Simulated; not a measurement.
# The substitutional impurity Ga_Si in SiO2 (P3_121) at charge 0, part 2 of 2

Wanted: the geometry of Ga_Si at charge 0 in SiO2 (P3_121), and the states that it brings. We take a cell of 72 host atoms with 1 Si taken out and 1 Ga put in.

Plane-wave PAW DFT, r2SCAN; relaxation and single points of a defect supercell.

So far: The starting structure; Geometry, r2SCAN.

### Step 2. Geometry, r2SCAN (continued)

Level of this step: plane-wave PAW DFT, r2SCAN; relaxation of all atoms of a defect supercell; PAW set soft_1.

The steps of the relaxation:

```tsv
step	energy less that of the first step (eV)	largest force component (eV/Å)
1	0.0000	9.4695
2	-3.4896	4.2413
3	-5.3171	0.8932
4	-5.3799	0.4119
5	-5.4666	0.0891
6	-5.4706	0.0592
7	-5.4714	0.0256
8	-5.4715	0.0166
```

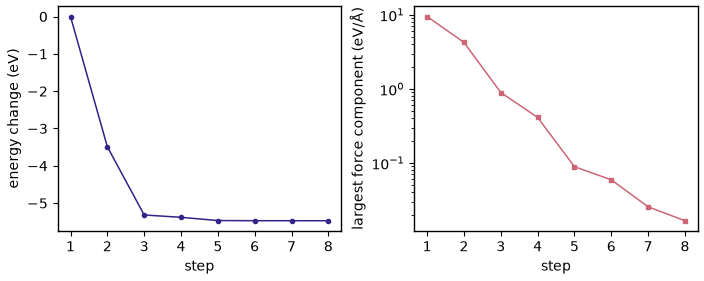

Energy and largest force along the relaxation.

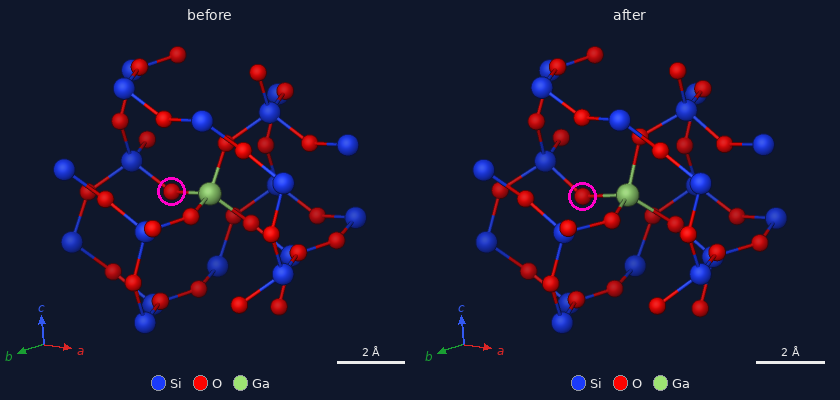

Before and after: the atoms that start within 5 Å of the centre. O14, which moves most, is ringed if it is among them.

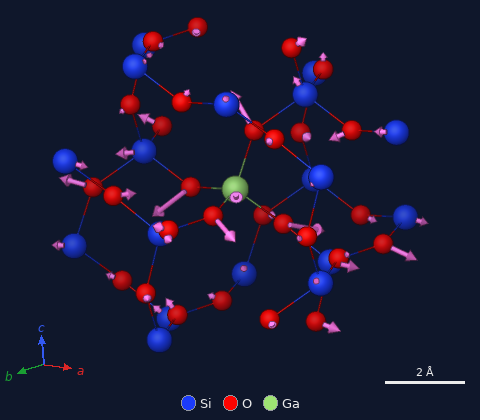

Displacements in the relaxation from the typed sites near the centre, exaggerated, the mean shift taken out; the longest in the cell stands for 0.29 Å.

The atoms that moved most (Å, from the sites as typed, ahead of the random displacement, the mean shift of all atoms taken out):

```tsv
atom	dx	dy	dz	length
O14	-0.075	0.272	-0.045	0.285
O9	0.269	0.075	0.039	0.282
O16	-0.110	-0.004	0.190	0.220
O4	0.048	-0.106	-0.179	0.214
O34	-0.109	0.108	0.081	0.174
O40	0.143	-0.043	-0.079	0.169
Si30	-0.076	0.090	0.017	0.119
Si38	0.113	-0.020	-0.020	0.116
```

The largest force component ends at 0.0166 eV/Å, within the tolerance of 0.02 eV/Å. The energy fell by 5.47 eV, counted from the randomly displaced start.

Neighbours of Ga10 at the end:

```tsv
atom	distance (Å)
O9	1.797
O14	1.798
O4	1.818
O16	1.819
Si30	3.136
Si12	3.136
Si38	3.137
Si2	3.137
```

### Step 3. Single point on the relaxed structure

Defect states can disperse in a cell of this size, so the energy is taken again at a 2×2×2 shifted mesh, on the relaxed structure. This run also reports how far each state near the gap is spread, and the spin density at the nuclei.

The sampling is now a 2×2×2 shifted mesh.

Input file q0_M1.point/input.yaml:

```yaml
crystal:
  checkpoint: "../q0_M1.relax.run"
  host: checkpoint
basis:
  ecutwfc: 500
  xc_grid: 2
hamiltonian:
  xc: r2scan
  pseudopotentials: { kind: paw, paw: { folder: soft_1 } }
kpoints:
  mp_grid: { grid: [2, 2, 2], shift: [0.5, 0.5, 0.5] }
magnetization:
  spin_polarized: true
  initial_magnetization: 1
  spin_locking: { lock_magnetization: hard }
scf:
  occupations: { method: fermi_dirac, width: 0.01 }
  max_iter: 80
output:
  forces: true
  eigenvalues: true
  charged_corrections:
    epsilon: [2.49, 2.49, 2.52]
    static_epsilon: [4.64, 4.64, 4.86]
    defect_position: [0.265514, 0.265514, 0.5]
  eigenstates: { localisation: true }
  populations: true
  efg: {}
checkpoint:
  read: "../q0_M1.relax.run"
  write: "../q0_M1.point.run"
  compress: false
  write_wavefunctions: false
  write_every: 100000
```

Command:

```
dft run input.yaml --threads 8 --pin off --max-ram 22609MiB --backend cpu --events-out ev --progress --plain --runs-dir out
```

Numbers of over 12 decimals in the logs are rounded to 6 here.

The log of the run:

```text
[...]
crystal.checkpoint: the structure is that of <dir>, a `relax` run, at its step 8: its result, under r2scan at a charge of 0 e; 72 atoms read, 0 with a starting moment; crystal.structure_sha256 for this input is
[...]
Crystal: 72 atoms, lattice volume = 908.797 Å³
Basis set: ecut = 500 eV, 23025 PW (Γ), exchange–correlation on 144×144×160 points (8 copies of the dense FFT grid, shifted against one another)
Bands: 269, of which v1, the nominal top of the filled ones, is band 197 counted from 1 (196 counted from 0)
Symmetry: 1 space group operations
[...]
k-points: 4 of 8 (time reversal used)
[...]
Stability of the state it starts from, as read at its close in the collinear treatment: not read, because the mixer in use, unlike msr1, does not test its closes by its own steps (another_mixer); its run was given moments
Starting moments: Σ|m| = 1 μB on 72 of 72 sites; this step starts from the density that it was given
[...]
SCF iter  14: F=-45867.400004 eV  HF=-45867.400004 eV  |F-HF|=5.82e-11  |Δ(HF+E_count)|=   3.55e-9  Δρ=5.00e-7 (↑2.77e-7 ↓5.00e-7)  dr2=4.15e-9  dr2_τ=7.16e-11  dr2_m=3.40e-10  M=1.000 μB ∫|m|=1.159 μB  ethr=2.89e-12  ⟨swp⟩=2.5  Hψ=3764  notcnv=0
SCF 1 converged in 14 iterations: F = -45867.400004 eV  dr2 = 4.15e-9
[...]
this state was not tested for a lower state beside it, because the mixer in use, unlike msr1, does not test its closes by its own steps (another_mixer; see scf.mixing.algorithm and scf.lower_state_search)
SCF converged after 14 iterations
Magnetization: 1.0000 μB (197.0000 up, 196.0000 down)
Absolute magnetization: 1.1588 μB (∫|ρ↑−ρ↓|, with the PAW one-centre terms)
[...]
Per-site moments (μB) at R_I (Å): [(-9.505426787676176e-5, 0.666036), (-0.00153141, 0.663415), (-5.5136531801578735e-5, 0.664986), [... 69 left out ...]
Free energy (F): -45867.400004 eV
[...]
Internal energy: -45867.399752 eV  (E = F + TS)
E sigma→0 (E₀):  -45867.399878 eV
Entropy (-TS):   -0.000252 eV (-0.003 meV/atom)
Fermi energy:    2.259690 (↑ 5.492945, ↓ 2.259690) eV
[...]
--- Forces (eV/Å), atoms counted from 1 ---
  atom   1  Si    -0.00434851     0.00686493     0.00730899
  atom   2  Si    -0.03464759     0.01540554    -0.01188301
  [... 1 atom left out ...]
  atom   4  O      0.02114129    -0.01182612     0.00473674
  [... 4 atoms left out ...]
  atom   9  O      0.00011171    -0.00221775    -0.00758335
  atom  10  Ga     0.00574265     0.02264843     0.00802276
  [... 1 atom left out ...]
  atom  12  Si    -0.01073660    -0.02973289     0.01199752
  [... 1 atom left out ...]
  atom  14  O     -0.00372444    -0.00403550     0.01055508
  [... 1 atom left out ...]
  atom  16  O     -0.00936473     0.00148697    -0.01598367
  [... 13 atoms left out ...]
  atom  30  Si     0.01613043    -0.01265563    -0.00628928
  [... 1 atom left out ...]
  atom  32  O      0.00005676     0.00485703     0.00100908
  [... 5 atoms left out ...]
  atom  38  Si     0.00302603    -0.00771918     0.02012341
  [... 34 atoms left out ...]
  max |Σ_I F_I| component: 6.98e-4 eV/Å
--- PAW observables at the nuclei: V_zz in 10²¹ V/m², potentials from the cell's mean, atoms counted from 1 ---
  [... 2 lines on atoms farther from the defect left out ...]
  atom   2  Si V_zz =    -1.260501   η = 0.1710   by run symmetry: allowed
            electrostatic potential = -1354.359033 V   contact ρ = 12845.556142 e/Å³   contact ρ_s (e/Å³): all electrons -0.098398, valence -0.095553
  [... 2 lines on atoms farther from the defect left out ...]
  atom   4  O  V_zz =    -5.918935   η = 0.6965   by run symmetry: allowed
[...]
atom   9  O  V_zz =    +6.358089   η = 0.6793   by run symmetry: allowed
[...]
atom  10  Ga V_zz =    -1.848390   η = 0.6176   by run symmetry: allowed
[...]
atom  12  Si V_zz =    -1.241199   η = 0.1986   by run symmetry: allowed
[...]
atom  14  O  V_zz =    +6.328065   η = 0.6874   by run symmetry: allowed
[...]
atom  16  O  V_zz =    -5.881937   η = 0.7103   by run symmetry: allowed
[...]
atom  30  Si V_zz =    -1.197079   η = 0.8468   by run symmetry: allowed
[...]
atom  32  O  V_zz =    +8.732418   η = 0.1610   by run symmetry: allowed
[...]
atom  38  Si V_zz =    -1.204365   η = 0.8162   by run symmetry: allowed
[...]
--- Band table (eV; the first three rows and the last of 8) ---
[...]
[... further k-points left out ...]
--- Löwdin populations: 72 sites ---
  site symbol       q [e]    m [muB]
     0     Si      2.1972    -0.0006
     1     Si      2.2115    -0.0107
  [... 1 atom left out ...]
     3      O      6.6999     0.2247
  [... 4 atoms left out ...]
     8      O      6.7300     0.1579
     9     Ga     11.7725    -0.0276
  [... 1 atom left out ...]
    11     Si      2.2117    -0.0106
  [... 1 atom left out ...]
    13      O      6.7296     0.1588
  [... 1 atom left out ...]
    15      O      6.7001     0.2241
  [... 13 atoms left out ...]
    29     Si      2.2150    -0.0089
  [... 1 atom left out ...]
    31      O      6.7818     0.0160
  [... 5 atoms left out ...]
    37     Si      2.2149    -0.0089
  [... 34 atoms left out ...]
  spilling = 0.012987 (of n_electrons = 393.000000)
```

Wall time 3 min (8 threads of Arm Neoverse V2, shared host); peak memory 10 GiB.

Under r2SCAN at a 2×2×2 shifted mesh the largest force component on this structure is 0.03 eV/Å.

From eigenstates.tsv, first k-point; energies on the run's zero. The participation number counts the atoms that a state is spread over, of 72; bands count from 0.

```tsv
spin	band	energy (eV)	occupation	participation	largest share on	share
down	190	1.909	1.00	34.4	O68	0.07
down	191	1.942	1.00	32.8	O24	0.06
down	192	1.970	1.00	38.0	O58	0.05
down	193	2.064	1.00	15.5	O4	0.16
down	194	2.167	1.00	11.3	O14	0.21
down	195	2.193	1.00	11.1	O9	0.22
down	196	2.324	0.00	8.5	O16	0.19
down	197	9.377	0.00	47.7	Ga10	0.07
down	198	9.993	0.00	35.8	Ga10	0.10
down	199	10.229	0.00	56.4	O49	0.03
down	200	10.366	0.00	55.9	O5	0.04
up	191	1.880	1.00	33.8	O25	0.07
up	192	1.902	1.00	37.3	O70	0.07
up	193	1.940	1.00	40.3	O49	0.05
up	194	1.951	1.00	36.9	O69	0.05
up	195	2.001	1.00	32.6	O14	0.08
up	196	2.014	1.00	37.8	O9	0.07
up	197	9.348	0.00	43.0	Ga10	0.08
up	198	9.959	0.00	36.0	Ga10	0.10
up	199	10.219	0.00	56.4	O49	0.03
up	200	10.350	0.00	55.3	O5	0.04
up	201	10.772	0.00	51.1	Ga10	0.05
```

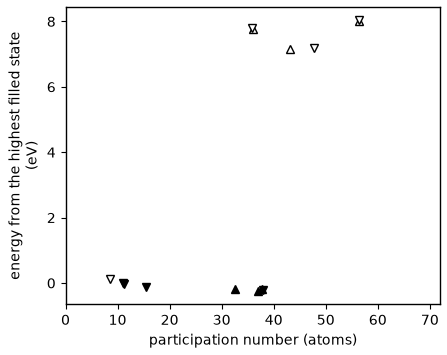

States next to the filling edge at the first k-point: energy against spread. Filled marks are occupied, open marks empty; triangles up and down are the spins.

Under r2SCAN at the first k-point of a 2×2×2 shifted mesh, the highest filled state is spin down, spread over 11 of 72 atoms, and the lowest empty one, 0.13 eV above it, is spin down, spread over 8 of 72 atoms.

Valence electrons by atom (Löwdin), nearest atoms first, with the excess over far atoms of the same element, which can also hold differences between inequivalent host sites (the log counts sites from 0):

```tsv
atom	distance from the centre (Å)	electrons	excess
Ga10	0.11	11.773	-
O4	1.76	6.700	-0.090
O16	1.76	6.700	-0.090
O9	1.86	6.730	-0.060
O14	1.86	6.730	-0.060
Si12	3.08	2.212	0.013
Si2	3.09	2.212	0.013
Si38	3.17	2.215	0.016
```

The largest moments in the atoms' spheres: O4 0.16, O16 0.16, O14 0.11, O9 0.11, O6 0.03, O17 0.03 μB.

Isotropic hyperfine couplings from the contact spin densities (Fermi contact term with core polarisation, no dipolar part), the largest:

```tsv
atom	isotope	distance from the centre (Å)	contact spin density (e/Å³)	A (MHz)
Ga10	69Ga	0.11	-0.636	-101.5
O16	17O	1.76	0.187	-16.8
O4	17O	1.76	0.187	-16.8
Si2	29Si	3.09	-0.0984	13.0
Si12	29Si	3.08	-0.0975	12.8
O14	17O	1.86	0.121	-10.9
O9	17O	1.86	0.120	-10.8
Si30	29Si	3.17	-0.0799	10.5
Si38	29Si	3.17	-0.0796	10.5
O6	17O	3.94	0.0250	-2.2
```

From the caveats of place-levels on the r2SCAN run of this state at a 2×2×2 shifted mesh, each cut to its opening words:

- charge 0 (1 μB): its displacements don't fall off away from the defect: farther atoms stand 0.045 Å off the host's places
- charge 0 (1 μB): flagged: stability check not made

### Step 4. Outcome

| Quantity | Value |
| --- | --- |
| charge | 0 |
| total moment | 1.00 μB, locked in the input |
| energy gained in the first finished relaxation of this state as set up | 5.47 eV, from the randomly displaced start |
| largest displacement from the ideal sites | 0.29 Å |
| neighbours of Ga10 | O 1.80, O 1.80, O 1.82, O 1.82, Si 3.14, Si 3.14, Si 3.14, Si 3.14 Å |
| move of Ga10 off its site | 0.10 Å |
| highest filled state at the first k-point | spin down, spread over 11 of 72 atoms |
| lowest empty state at the first k-point | 0.13 eV above it, spin down, spread over 8 of 72 atoms |
| largest moment in an atom's sphere | 0.16 μB on O4; 1 other comes within a tenth of that |
| largest contact hyperfine coupling | -101 MHz (69Ga, Ga10) |

At charge 0 the cell relaxes by 5.47 eV from its start (a figure that depends in part on that start) in its first finished relaxation; after the last one (r2SCAN) atoms stand up to 0.29 Å from the ideal sites; at the first k-point the highest filled state is spread over 11 of 72 atoms and the lowest empty one lies 0.13 eV above it. place-levels (r2SCAN) holds charge 0 at 1 μB, and puts (+1/0) at 0.00 eV (with band filling) and (0/−1) at 0.78 eV above the valence top, with a gap of 6.60 eV. The energy fell by 5.472 eV from the randomly displaced start; against the sites as typed, O14 ends farthest off, by 0.29 Å, once the mean shift is taken out. What this leaves open: r2SCAN makes the gap too small and tends to spread out bound carriers.

[Logs are printed without paths, hosts, clocks, repeated set-up lines and the standing remarks that a program may print on its own settings, such as how far it seeks lower states.]

[Hosts, paths, dates, database ids (printed as entryN), source tags and the programs' standing remarks are cut or masked in the printed files.]

[A defect's name tells the site on which it was built; relaxed atoms can leave that site.]

[For some hosts the program warned that the k-mesh of the response run may be too coarse for force constants and the static dielectric constant; such warnings are not shown here.]
